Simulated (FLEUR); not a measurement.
# Ti: 5 runs along one coordinate

System: Ti (P6₃/mmc, 2 atoms in the cell).
Method: Kohn-Sham DFT of a periodic cell, r2SCAN, all-electron, no spin polarisation (FLEUR MaX-R8.1 (later development tree)).

The 5 runs differ only in the geometry, by an even scaling of the cell at fixed fractional positions. The structure derives from an entry of the Crystallography Open Database.

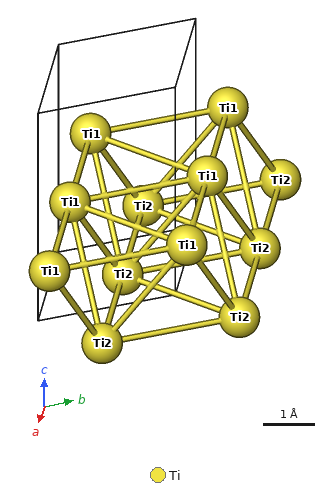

Figure 1. The structure of run 3 (ball-and-stick view of the cell of the calculation, repeated 3 × 2 × 1, seen at an oblique angle; atoms are numbered from 1 in the order of the input).

## Input of run 3
```
<?xml version="1.0" encoding="UTF-8" standalone="no"?>
<fleurInput fleurInputVersion="0.39">
   <comment>
      Ti                                                                                                  
   </comment>
   <calculationSetup>
      <cutoffs Kmax="4.1" Gmax="12.7" GmaxXC="12.7" numbands="0"/>
      <scfLoop itmax="80" minDistance="0.0001" maxIterBroyd="30" imix="Anderson" alpha="0.05" precondParam="0.0" spinf="2.0" sdNocoIR="T"/>
      <coreElectrons ctail="F" frcor="F" kcrel="0" coretail_lmax="0"/>
      <xcFunctional name="LibXC" relativisticCorrections="F">
         <LibXCName exchange="mgga_x_r2scan" correlation="mgga_c_r2scan"/>
         <AuxGGA exchange="117" correlation="130"/>
      </xcFunctional>
      <magnetism jspins="1"/>
      <soc l_soc="F" theta="0.0" phi="0.0" spav="F"/>
      <expertModes spex="0" secvar="F"/>
      <geometryOptimization l_f="F" forcealpha="1.0" forcemix="BFGS" epsdisp="0.00001" epsforce="0.00001"/>
      <ldaU l_linMix="F" mixParam="0.05" spinf="1.0"/>
   </calculationSetup>
   <cell>
      <bzIntegration valenceElectrons="24.0" mode="hist" fermiSmearingEnergy="0.00183747">
         <kPointListSelection listName="default-1"/>
         <!-- k-points included here -->
         <xi:include xmlns:xi="http://www.w3.org/2001/XInclude" href="kpts.xml"> </xi:include>
      </bzIntegration>
      <!-- symmetry operations included here -->
      <xi:include xmlns:xi="http://www.w3.org/2001/XInclude" href="sym.xml"> </xi:include>
      <bulkLattice scale="1.0000000000">
         <bravaisMatrix>
            <row-1>    5.5746920675700000     0.0000000000000000     0.0000000000000000</row-1>
            <row-2>   -2.7873460337850000     4.8278249488590683     0.0000000000000000</row-2>
            <row-3>    0.0000000000000000     0.0000000000000000     8.8439182631279998</row-3>
         </bravaisMatrix>
      </bulkLattice>
   </cell>
   <atomSpecies>
      <species name="Titanium (Ti)" element="Ti" atomicNumber="22">
         <mtSphere radius="2.46" gridPoints="837" logIncrement="0.014"/>
         <atomicCutoffs lmax="10" lnonsphr="10"/>
         <electronConfig flipSpins="F">
            <coreConfig>(1s1/2) (2s1/2) (2p1/2) (2p3/2)</coreConfig>
            <valenceConfig>(3s1/2) (3p1/2) (3p3/2) (4s1/2) (3d3/2) (3d5/2)</valenceConfig>
            <stateOccupation state="(3d3/2)" spinUp="0.400000" spinDown="0.400000"/>
            <stateOccupation state="(3d5/2)" spinUp="0.600000" spinDown="0.600000"/>
         </electronConfig>
         <energyParameters s="4" p="4" d="3" f="4"/>
         <lo type="SCLO" l="0" n="3" eDeriv="0"/>
         <lo type="SCLO" l="1" n="3" eDeriv="0"/>
         <lo type="SCLO" l="1" n="3" eDeriv="1"/>
         <lo type="SCLO" l="2" n="3" eDeriv="2"/>
         <lo type="SCLO" l="3" n="4" eDeriv="2"/>
      </species>
   </atomSpecies>
   <atomGroups>
      <atomGroup species="Titanium (Ti)">
         <relPos label="                   1">-1.000/3.000 1.000/3.000 -1.000/4.000</relPos>
         <relPos label="                   2">1.000/3.000 -1.000/3.000 1.000/4.000</relPos>
         <force calculate="T" relaxXYZ="TTT"/>
      </atomGroup>
   </atomGroups>
   <output dos="F" band="F" slice="F">
      <checks vchk="F" cdinf="F"/>
      <bandDOS minEnergy="-.5*Htr" maxEnergy="0.5*Htr" sigma="0.015" storeEVData="T"/>
      <vacuumDOS vacdos="F" integ="F" star="F" nstars="0" locx1="0.0" locy1="0.0" locx2="0.0" locy2="0.0" nstm="0" tworkf="0.0"/>
      <unfoldingBand unfoldBand="F" supercellX="1" supercellY="1" supercellZ="1"/>
      <plotting iplot="0" polar="F">
         <plot TwoD="T" vec1="  1.0  0.0  0.0" vec2="  0.0  1.0  0.0" vec3="  0.0  0.0  1.0" zero="  0.0  0.0  0.0" file="plot"/>
      </plotting>
      <chargeDensitySlicing numkpt="0" minEigenval="0.0" maxEigenval="0.0" nnne="0" pallst="F"/>
      <specialOutput eonly="F"/>
      <moessbauerParams electricFieldGradient="T" isomerShift="T" coreHyperfine="T" valenceHyperfine="T"/>
      <magneticCircularDichroism mcd="F" energyLo="-10.0" energyUp="0.0"/>
   </output>
  <!-- We include the file relax.xml here to enable relaxations (see documentation) -->
  <xi:include xmlns:xi="http://www.w3.org/2001/XInclude" href="relax.xml"> <xi:fallback/> </xi:include>
</fleurInput>
```

Command:
```bash
inpgen -f crystal.txt -profile fastHighL; fleur_MPI
```

Lattice vectors (Å) and fractional positions of run 3:
```
   2.950000    0.000000    0.000000
  -1.475000    2.554775    0.000000
   0.000000    0.000000    4.680000
Ti  0.666667  0.333333  0.750000
Ti  0.333333  0.666667  0.250000
```

Run 4 has the same physical settings and fractional positions; its lattice vectors (Å) are:
```
   2.988820    0.000000    0.000000
  -1.494410    2.588394    0.000000
   0.000000    0.000000    4.741586
```

## Results, with one run withheld

| run | volume per atom (Å³) | free energy per atom, from the lowest run given (meV) |
| --- | --- | --- |
| 1 | 16.577 | 10.06 |
| 2 | 16.930 | 1.08 |
| 3 | 17.636 | 0.00 |
| 4 | 18.341 | ? |
| 5 | 18.694 | 33.86 |

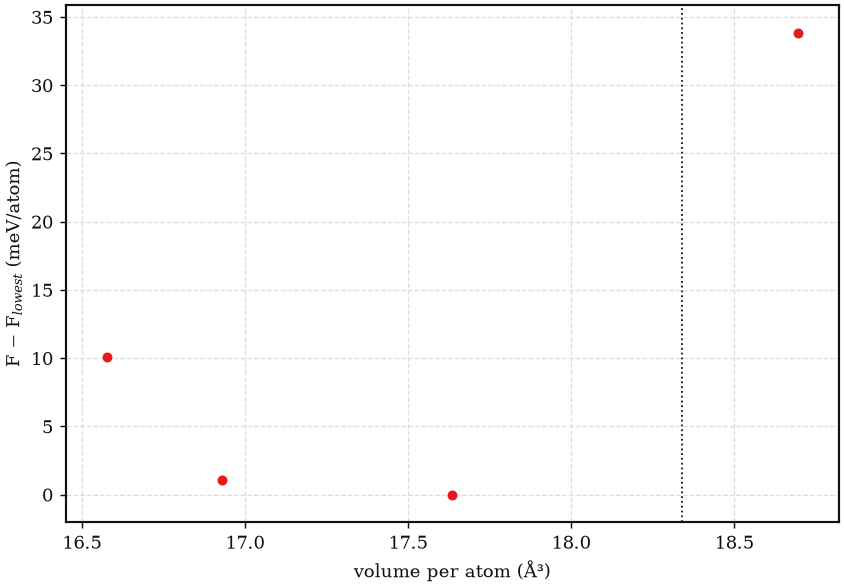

Figure 2. Free energy per atom of the runs given; the dotted line marks run 4.

Estimate the energy of run 4 from the others.

A quadratic polynomial in V^(−2/3) (the Birch–Murnaghan form), fitted to the 4 runs given, misses them by at most 0.08 meV per atom. With x = V^(−2/3) − 0.14876 Å⁻², it reads F = −1.8657 − 887.43 x + 6.441e+05 x² (meV per atom). At run 4 it gives 18.48 meV per atom, and the run itself gives 18.44. The fit has its minimum at 17.309 Å³ per atom, where V d²F/dV² gives 118 GPa. Cell shape and fractional positions are held, so this is the stiffness under even scaling; the relaxed bulk modulus wasn't computed.

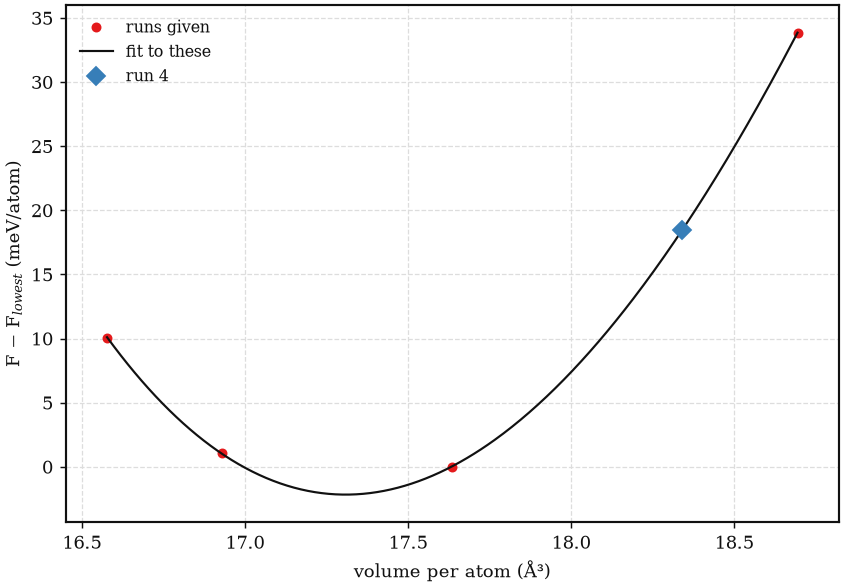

Figure 3. The fit and the withheld run.

## End of the output (run 4)
```
[...]
The functional 'Perdew, Burke & Ernzerhof' is a correlation functional, it belongs to the 'GGA' family and is defined in the reference(s):
[1] J. P. Perdew, K. Burke, and M. Ernzerhof.,  Phys. Rev. Lett. 77, 3865 (1996)
[2] J. P. Perdew, K. Burke, and M. Ernzerhof.,  Phys. Rev. Lett. 78, 1396 (1997)
 Using same functional for VXC and EXC

 Iteration:    12   Distance:       0.00425565 me/bohr^3
The functional 'Hammer, Hansen, and Norskov' is an exchange functional, it belongs to the 'GGA' family and is defined in the reference(s):
[1] B. Hammer, L. B. Hansen, and J. K. Nørskov.,  Phys. Rev. B 59, 7413 (1999)
The functional 'Perdew, Burke & Ernzerhof' is a correlation functional, it belongs to the 'GGA' family and is defined in the reference(s):
[1] J. P. Perdew, K. Burke, and M. Ernzerhof.,  Phys. Rev. Lett. 77, 3865 (1996)
[2] J. P. Perdew, K. Burke, and M. Ernzerhof.,  Phys. Rev. Lett. 78, 1396 (1997)
 Using same functional for VXC and EXC

 Iteration:    13   Distance:       0.00031710 me/bohr^3
The functional 'Hammer, Hansen, and Norskov' is an exchange functional, it belongs to the 'GGA' family and is defined in the reference(s):
[1] B. Hammer, L. B. Hansen, and J. K. Nørskov.,  Phys. Rev. B 59, 7413 (1999)
The functional 'Perdew, Burke & Ernzerhof' is a correlation functional, it belongs to the 'GGA' family and is defined in the reference(s):
[1] J. P. Perdew, K. Burke, and M. Ernzerhof.,  Phys. Rev. Lett. 77, 3865 (1996)
[2] J. P. Perdew, K. Burke, and M. Ernzerhof.,  Phys. Rev. Lett. 78, 1396 (1997)
 Using same functional for VXC and EXC

 Iteration:    14   Distance:       0.00027769 me/bohr^3
The functional 'Hammer, Hansen, and Norskov' is an exchange functional, it belongs to the 'GGA' family and is defined in the reference(s):
[1] B. Hammer, L. B. Hansen, and J. K. Nørskov.,  Phys. Rev. B 59, 7413 (1999)
The functional 'Perdew, Burke & Ernzerhof' is a correlation functional, it belongs to the 'GGA' family and is defined in the reference(s):
[1] J. P. Perdew, K. Burke, and M. Ernzerhof.,  Phys. Rev. Lett. 77, 3865 (1996)
[2] J. P. Perdew, K. Burke, and M. Ernzerhof.,  Phys. Rev. Lett. 78, 1396 (1997)
 Using same functional for VXC and EXC

 Iteration:    15   Distance:       0.00001774 me/bohr^3

 ********************************************************************
 Run finished successfully
 Stop message:
   all done
 ********************************************************************
```

Timing: 5 timed runs behind this (r2SCAN equation of state; inputs of 2 atoms) took 2.3 to 3.2 min of wall time each (median 2.6 min), on one thread of Intel Xeon at 2.5 GHz (Skylake/Cascade Lake). The hosts were shared with other jobs.
